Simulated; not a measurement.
**CrWB₂: 7 runs along one coordinate**

System: CrWB₂ (4 atoms in the cell).
Method: Kohn-Sham DFT of a periodic cell, PBEsol, all-electron LAPW, scalar-relativistic, spin-polarised.

The 7 runs differ only in the geometry, by an even scaling of the cell at fixed fractional positions. The structure derives from a Materials Project entry.

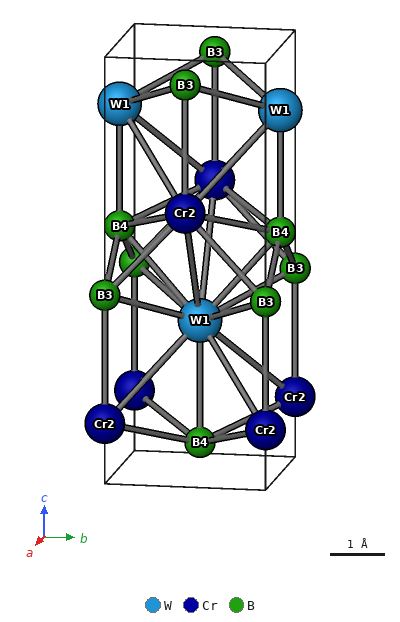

Figure 1. The structure of run 4 (ball-and-stick view of the cell 2 times as large as that of the calculation, set on its symmetry axes, seen slightly off an axis; atoms are numbered from 1 in the order of the input). An atom can appear more than once, as a periodic image.

## Input of run 4
```yaml
crystal:
  lattice:
    - [3.00149233, 0.0, 0.0]
    - [0.0, 1.52891052, 4.0832047]
    - [0.0, -1.52891052, 4.0832047]
  atoms:
    - { symbol: W, position: [0.5, 0.85130673, 0.85130673] }
    - { symbol: Cr, position: [0.0, 0.14120491, 0.14120491], spin: 3.0 }
    - { symbol: B, position: [0.0, 0.44196061, 0.44196061] }
    - { symbol: B, position: [0.5, 0.56552675, 0.56552675] }
kpoints:
  mp_grid: { grid: [9, 9, 9] }
scf:
  occupations: { method: fermi_dirac, width: 0.05 }
hamiltonian:
  xc: pbesol
  pseudopotentials: { kind: all_electron, lapw: { basis_error: 0.001 } }
magnetization:
  spin_polarized: true
output:
  forces: true
  stress: true
  eigenvalues: true
```

Command:
```bash
dft run input.yaml --threads 4 --pin off --max-ram 12288MiB --backend cpu --events-out ev --progress --plain --runs-dir out
```

Run 5 differs from it as follows:
```diff
-    - [3.00149233, 0.0, 0.0]
-    - [0.0, 1.52891052, 4.0832047]
-    - [0.0, -1.52891052, 4.0832047]
+    - [3.0213703419, 0.0, 0.0]
+    - [0.0, 1.5390360503, 4.1102465788]
+    - [0.0, -1.5390360503, 4.1102465788]
```

## Results, with one run withheld

| run | volume per atom (Å³) | free energy per atom, from the lowest run given (meV) | pressure (GPa) |
| --- | --- | --- | --- |
| 1 | 8.807 | 25.76 | 19.31 |
| 2 | 8.994 | 8.19 | 10.88 |
| 3 | 9.182 | 0.00 | 3.27 |
| 4 | 9.369 | 0.25 | −3.58 |
| 5 | 9.556 | ? | ? |
| 6 | 9.744 | 22.87 | −15.35 |
| 7 | 9.931 | 43.82 | −20.38 |

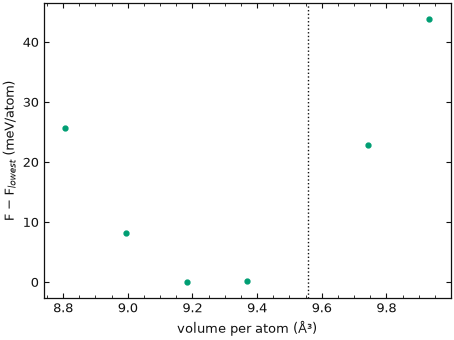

Figure 2. Free energy per atom of the runs given; the dotted line marks run 5.

Estimate the energy of run 5 from the others.

A cubic polynomial in V^(−2/3) (the Birch–Murnaghan form), fitted to the 6 runs given, misses them by at most 0.02 meV per atom. With x = V^(−2/3) − 0.22574 Å⁻², it reads F = −0.54818 − 768.04 x + 4.3106e+05 x² + 78282 x³ (meV per atom). At run 5 it gives 8.09 meV per atom, and the run itself gives 8.13. The slope of the fit gives a pressure −dF/dV of −9.76 GPa there, and the run prints −9.77 GPa. The fit has its minimum at 9.269 Å³ per atom, where V d²F/dV² gives 340 GPa. Cell shape and fractional positions are held, so this is the stiffness under even scaling; the relaxed bulk modulus wasn't computed.

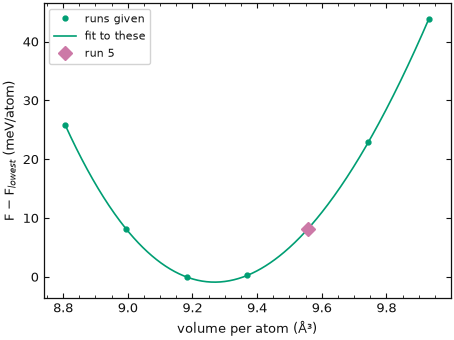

Figure 3. The fit and the withheld run.

## Output, shortened to warnings, some set-up lines, iterations and results (run 5)
```
WARN: the starting moments were not kept: the SCF closed with an absolute magnetisation of 2.4e-6 μB, where they sum to 3 μB in size (1 site). That is at most 0.1 of that sum. Measured as dr2_m measures the in/out step, that magnetisation stands 3.5e-13 eV from none, at or under the dr2_threshold of 1.0e-7 eV: it is no larger than a step whose dr2_m would equal this threshold. The system may hold …
Basis set: ecut = 286.5128001160083 eV, 419 PW (Γ), FFT grids on a1, a2−a3, a3, exchange–correlation at level 2
Symmetry: 4 space group operations
k-points: 125 of 729 (time reversal used)
Initial density: superposition of atomic densities (chi_scale 0.1, normalization cell)
[...]
SCF iter   1: F=—  HF=-468990.226844 eV  |F-HF|=—  |Δ(HF+E_count)|=         —  Δρ=8.07e-2 (↑8.07e-2 ↓5.21e-2)  dr2=5.02e0  dr2_m=9.34e-1  M=0.545 μB ∫|m|=0.696 μB  β_m=0.30  …
SCF iter   2: F=—  HF=-468989.284684 eV  |F-HF|=—  |Δ(HF+E_count)|=   9.42e-1  Δρ=4.16e-2 (↑4.16e-2 ↓3.55e-2)  dr2=1.49e0  dr2_m=3.50e-1  M=0.739 μB ∫|m|=0.873 μB  β_m=0.42  …
SCF iter   3: F=—  HF=-468989.015999 eV  |F-HF|=—  |Δ(HF+E_count)|=   2.69e-1  Δρ=3.66e-2 (↑3.66e-2 ↓1.60e-2)  dr2=7.52e-1  dr2_m=1.92e-1  M=0.352 μB ∫|m|=0.472 μB  β_m=0.46  …
SCF iter   4: F=—  HF=-468989.100860 eV  |F-HF|=—  |Δ(HF+E_count)|=   8.49e-2  Δρ=1.28e-2 (↑1.28e-2 ↓7.52e-3)  dr2=9.54e-2  dr2_m=2.84e-2  M=0.229 μB ∫|m|=0.321 μB  β_m=0.55  …
SCF iter   5: F=—  HF=-468989.069220 eV  |F-HF|=—  |Δ(HF+E_count)|=         —  Δρ=2.55e-3 (↑2.51e-3 ↓2.55e-3)  dr2=1.17e-2  dr2_m=5.22e-4  M=0.050 μB ∫|m|=0.097 μB  β_m=0.52  …
[... 5 lines ...]
SCF iter  11: F=—  HF=-468989.067975 eV  |F-HF|=—  |Δ(HF+E_count)|=   1.51e-8  Δρ=5.65e-6 (↑4.49e-6 ↓5.65e-6)  dr2=7.57e-8  dr2_m=6.77e-10  M=-0.000 μB ∫|m|=0.000 μB  …
SCF iter  12: F=—  HF=-468989.067975 eV  |F-HF|=—  |Δ(HF+E_count)|=   8.61e-9  Δρ=2.11e-6 (↑2.11e-6 ↓1.87e-6)  dr2=8.39e-9  dr2_m=1.75e-10  M=-0.000 μB ∫|m|=0.000 μB  …
SCF iter  13: F=—  HF=-468989.067975 eV  |F-HF|=—  |Δ(HF+E_count)|=   1.92e-9  Δρ=4.94e-7 (↑4.94e-7 ↓4.80e-7)  dr2=8.50e-10  dr2_m=2.14e-12  M=-0.000 μB ∫|m|=0.000 μB  …
SCF iter  14: F=-468989.067975 eV  HF=-468989.067975 eV  |F-HF|=5.82e-10  |Δ(HF+E_count)|=   1.11e-9  Δρ=1.94e-7 (↑1.94e-7 ↓1.87e-7)  dr2=5.65e-11  dr2_m=8.31e-13  M=0.000 μB …
SCF 1 converged in 14 iterations: F = -468989.067975 eV  dr2 = 5.65e-11
WARN: the starting moments were not kept: the SCF closed with an absolute magnetisation of 2.4e-6 μB, where they sum to 3 μB in size (1 site). That is at most 0.1 of that sum. Measured as dr2_m measures the in/out step, that magnetisation stands 3.5e-13 eV from none, at or under the dr2_threshold …
SCF converged after 14 iterations
Magnetization: 0.0000 μB (34.0000 up, 34.0000 down)
Absolute magnetization: 0.0000 μB (∫|ρ↑−ρ↓|)
Spin contamination: 0.0000 ħ² per cell (⟨S²⟩ above its minimum at these occupations)
Per-site moments (μB) at R_I (Å): [(-6.084520194349352e-7, 1.3720804688994244), (9.328410524034325e-7, 1.334890596096262), (1.2531476079047366e-8, 0.909619280693494), (-2.5756459187675773e-7, 0.909619280693494)]
Free energy (F): -468989.067975 eV
Harris-Foulkes:  -468989.067975 eV  (|F-HF|=5.82e-10)
Internal energy: -468989.049533 eV  (E = F + TS)
E sigma→0 (E₀):  -468989.058754 eV
Entropy (-TS):   -0.018442 eV (-4.610 meV/atom)
Fermi energy:    22.501398 eV
--- Per-component energies (eV) ---
  E_band       = -5267.650199
  E_kinetic    = 521926.118748
  E_xc         = -10219.961750
  E_electrostatic = -980695.206530  (all electrons and nuclei)
  E_smearing   = -0.018442  (= −TS)
  E_closure    = 0.000000  (closes the sum)
[...]
```

Warnings of the run: some starting moments were not kept. Spin–orbit coupling is left out, which matters for W.

Time and hardware: 7 timed runs behind this (PBEsol single point; inputs of 4 atoms) took 78 to 83 s of wall time each (median 79 s), on 4 threads of Arm Neoverse V2. The hosts were shared, and the program was a development build.
